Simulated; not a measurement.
# KI: infrared lines

KI, cubic, space group Pm3̄m (No. 221), a = 4.121 Å. The modes were computed with LDA by linear response (a plane-wave cutoff of 420 eV and 8 × 8 × 8 k-points), at the computed lattice constants. Each line is drawn with a width of 4 cm⁻¹, chosen for the plot; the lines are those of transverse modes, and the longitudinal ones of polar modes lie higher.

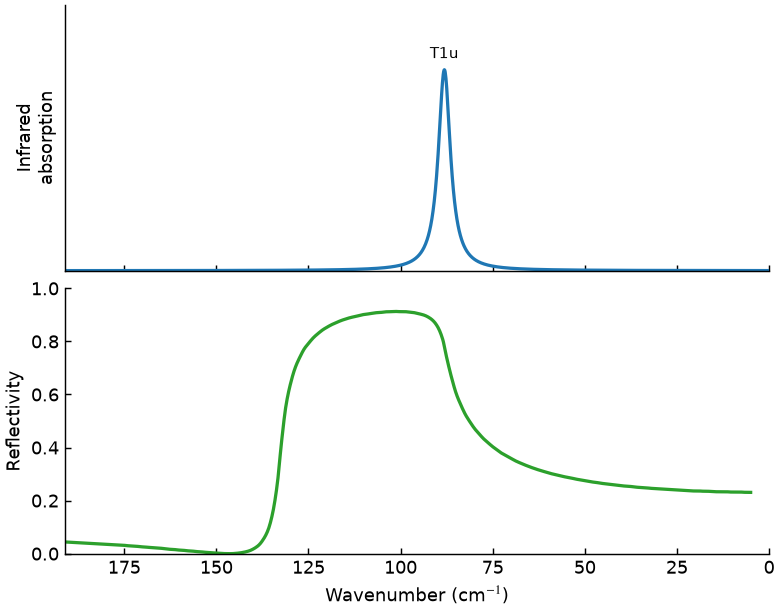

With two atoms in the primitive cell there are 3 optical modes. The two transverse ones lie at 88.1 cm⁻¹; the longitudinal one is lifted by its electric field. No mode appears in both spectra, as must be in a crystal with inversion symmetry. The vibrations raise the dielectric constant from 3.58 (electrons alone) to 8.12. By the Lyddane–Sachs–Teller relation the longitudinal partner of the single infrared mode then lies at 133 cm⁻¹. More than 80 % of the light is reflected from about 90 to 125 cm⁻¹: the reststrahlen band. The reflectivity treats each mode as an oscillator whose damping is assumed to be 2 % of its frequency.

KI normally takes another structure (Fm3̄m).

Run time: 64 s on 4 threads of Arm Neoverse V1, shared host (DFPT phonons and Raman tensors, LDA, KI, 2 atoms, k-mesh 8×8×8, cutoff 420 eV).
